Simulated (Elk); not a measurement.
**A series of single points on OsSi**

System: OsSi (Pm-3m, 2 atoms in the cell).
Method: Kohn-Sham DFT of a periodic cell, PBE, APW+lo converged, no spin polarisation (Elk 11.2.3 (patched build)).

The 6 runs differ only in the geometry, by an even scaling of the cell at fixed fractional positions. The structure derives from a Materials Project entry.

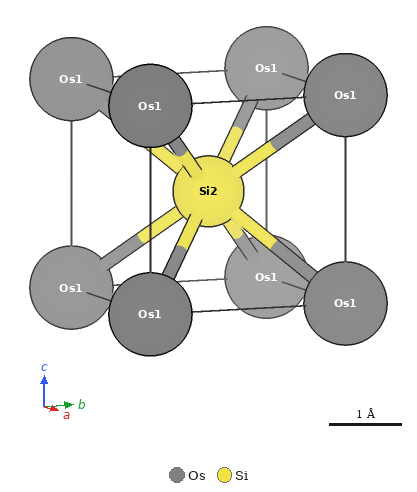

Figure 1. The structure of run 4 (ball-and-stick view of the cell of the calculation, seen slightly off an axis; atoms are numbered from 1 in the order of the input).

### The input (elk.in) of run 4
```
tasks
  0

xctype
  20

rgkmax
  10.0

gmaxvr
  20.0

lmaxapw
  10

lmaxo
  8

nrmtscf
  1.5

nxlo
  2

lorbcnd
  .true.

nempty
  8

epspot
  1e-06

epsengy
  1e-05

maxscl
  120

stype
  3

swidth
  0.001837466

tforce
  .true.

sppath
  './'

avec
  5.58838336642 0.00000000000 0.00000000000
  0.00000000000 5.58838336642 0.00000000000
  0.00000000000 0.00000000000 5.58838336642

atoms
  2
  'Os.in'
  1
  0.0000000000 0.0000000000 0.0000000000   0.000 0.000 0.000
  'Si.in'
  1
  0.5000000000 0.5000000000 0.5000000000   0.000 0.000 0.000

ngridk
  9 9 9
```

### Species file Os.in of run 4
```
 'Os'                                       : spsymb
 'osmium'                                   : spname
  -76.0000                                  : spzn
   346768.0767                              : spmass
  0.229416E-06    2.5200    40.9981    700    : rminsp, rmt, rmaxsp, nrmt
  22                                        : nstsp
   1   0   1   2.00000  T                   : nsp, lsp, ksp, occsp, spcore
   2   0   1   2.00000  T
   2   1   1   2.00000  T
   2   1   2   4.00000  T
   3   0   1   2.00000  T
   3   1   1   2.00000  T
   3   1   2   4.00000  T
   3   2   2   4.00000  T
   3   2   3   6.00000  T
   4   0   1   2.00000  T
   4   1   1   2.00000  T
   4   1   2   4.00000  T
   4   2   2   4.00000  T
   4   2   3   6.00000  T
   4   3   3   6.00000  F
   4   3   4   8.00000  F
   5   0   1   2.00000  F
   5   1   1   2.00000  F
   5   1   2   4.00000  F
   5   2   2   4.00000  F
   5   2   3   2.00000  F
   6   0   1   2.00000  F
   1                                        : apword
    0.1500   0  F                           : apwe0, apwdm, apwve
   0                                        : nlx
   8                                        : nlorb
   0   2                                    : lorbl, lorbord
    0.1500   0  F                           : lorbe0, lorbdm, lorbve
    0.1500   1  F
   1   2                                    : lorbl, lorbord
    0.1500   0  F                           : lorbe0, lorbdm, lorbve
    0.1500   1  F
   2   2                                    : lorbl, lorbord
    0.1500   0  F                           : lorbe0, lorbdm, lorbve
    0.1500   1  F
   3   2                                    : lorbl, lorbord
    0.1500   0  F                           : lorbe0, lorbdm, lorbve
    0.1500   1  F
   3   2                                    : lorbl, lorbord
    0.1500   0  F                           : lorbe0, lorbdm, lorbve
   -1.8559   0  T
   0   2                                    : lorbl, lorbord
    0.1500   0  F                           : lorbe0, lorbdm, lorbve
   -3.3540   0  T
   1   2                                    : lorbl, lorbord
    0.1500   0  F                           : lorbe0, lorbdm, lorbve
   -1.7397   0  T
   2   2                                    : lorbl, lorbord
    0.1500   0  F                           : lorbe0, lorbdm, lorbve
   -0.2159   0  T
```

### Species file Si.in of run 4
```
 'Si'                                       : spsymb
 'silicon'                                  : spname
  -14.0000                                  : spzn
   51196.73458                              : spmass
  0.534522E-06    1.9800    46.0261    400    : rminsp, rmt, rmaxsp, nrmt
   7                                        : nstsp
   1   0   1   2.00000  T                   : nsp, lsp, ksp, occsp, spcore
   2   0   1   2.00000  T
   2   1   1   2.00000  T
   2   1   2   4.00000  T
   3   0   1   2.00000  F
   3   1   1   1.00000  F
   3   1   2   1.00000  F
   1                                        : apword
    0.1500   0  F                           : apwe0, apwdm, apwve
   0                                        : nlx
  3    : nlorb
   0   2                                    : lorbl, lorbord
    0.1500   0  F                           : lorbe0, lorbdm, lorbve
    0.1500   1  F
   1   2                                    : lorbl, lorbord
    0.1500   0  F                           : lorbe0, lorbdm, lorbve
    0.1500   1  F
   2   2
    0.3000   0  F
    0.3000   1  F
```

Command:
```bash
OMP_NUM_THREADS=4 elk
```

Run 3 has the same physical settings and fractional positions; its lattice vectors (Å) are:
```
   2.918072    0.000000    0.000000
   0.000000    2.918072    0.000000
   0.000000    0.000000    2.918072
```

### Results, with one run withheld

| run | volume per atom (Å³) | free energy per atom, from the lowest run given (meV) |
| --- | --- | --- |
| 1 | 11.917 | 88.21 |
| 2 | 12.170 | 48.41 |
| 3 | 12.424 | ? |
| 4 | 12.931 | 0.00 |
| 5 | 13.185 | 3.40 |
| 6 | 13.438 | 14.73 |

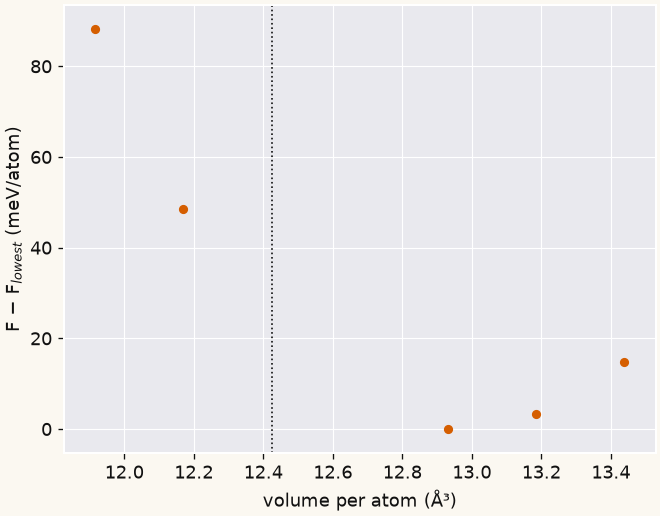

Figure 2. Free energy per atom of the runs given; the dotted line marks run 3.

What should run 3 give?

A cubic polynomial in V^(−2/3) (the Birch–Murnaghan form), fitted to the 5 runs given, misses them by under 0.01 meV per atom. With x = V^(−2/3) − 0.18366 Å⁻², it reads F = 4.5164 + 3827.3 x + 8.0814e+05 x² + 2.2909e+06 x³ (meV per atom). At run 3 it gives 21.28 meV per atom, and the run itself gives 21.32. The fit has its minimum at 12.957 Å³ per atom, where V d²F/dV² gives 286 GPa: the bulk modulus at this level, since symmetry fixes the shape and the positions.

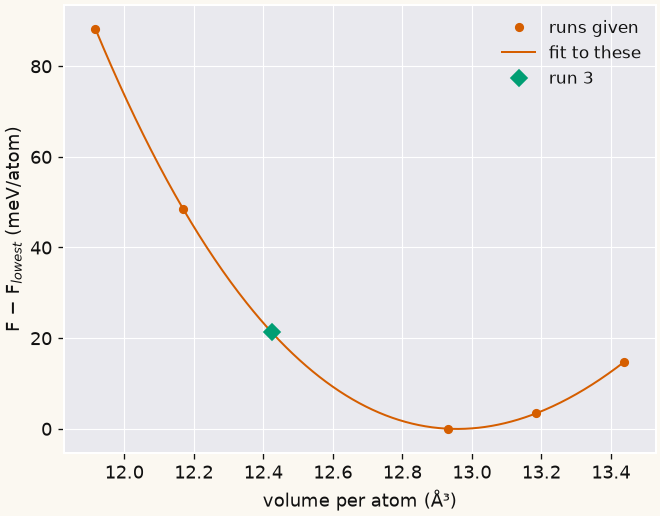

Figure 3. The fit and the withheld run.

### End of the output (run 3)
```
[...]
 interstitial                :    3.461341794
 muffin-tins (core leakage)
  species : 1 (Os)
   atom 1                    :    74.76293982     ( -0.8363458477E-06)
  species : 2 (Si)
   atom 1                    :    11.77571839     (  0.4107358446E-02)
 total in muffin-tins        :    86.53865821
 total calculated charge     :    89.99607454
 total charge                :    90.00000000
 error                       :   0.3925460527E-02

┌──────────────────────────────┐
│ Self-consistent loop stopped │
└──────────────────────────────┘

Warning : the lowest level lies among the core levels :   -2.580483016      -2.746175239

Warning : core states of species 2 leak from the muffin-tin :   0.4107358446E-02

Wrote STATE.OUT

Warning : forces can be off the total's slope at a low rgkmax or by a GGA

Forces :
 species :    1 (Os)
  atom :    1
   Hellmann-Feynman          :     0.00000000    0.00000000    0.00000000
   IBS                       :     0.00000000   -0.00000000    0.00000000
   total force               :     0.00000000    0.00000000    0.00000000
   total magnitude           :     0.00000000
 species :    2 (Si)
  atom :    1
   Hellmann-Feynman          :    -0.00000000   -0.00000000    0.00000000
   IBS                       :     0.00000000    0.00000000    0.00000000
   total force               :     0.00000000    0.00000000    0.00000000
   total magnitude           :     0.00000000
```

The program warns: the lowest level lies among the core levels :   -2.607490766      -2.775958684 is it the species file's wish, or a core state in the basis a second time?; core states of species 2 leak from the muffin-tin; forces can be off the total's slope: 2 to 8 per cent in diamond at rgkmax 7 and under, 4e-4 Ha/bohr in iron by PBE: check them with a larger rgkmax. Spin–orbit coupling is left out, which matters for Os.

Timing: 6 timed runs behind this (PBE equation of state; inputs of 2 atoms) took 20 to 22 s of wall time each (median 21 s), on 4 threads of Arm Neoverse V1. The hosts were shared with other jobs.
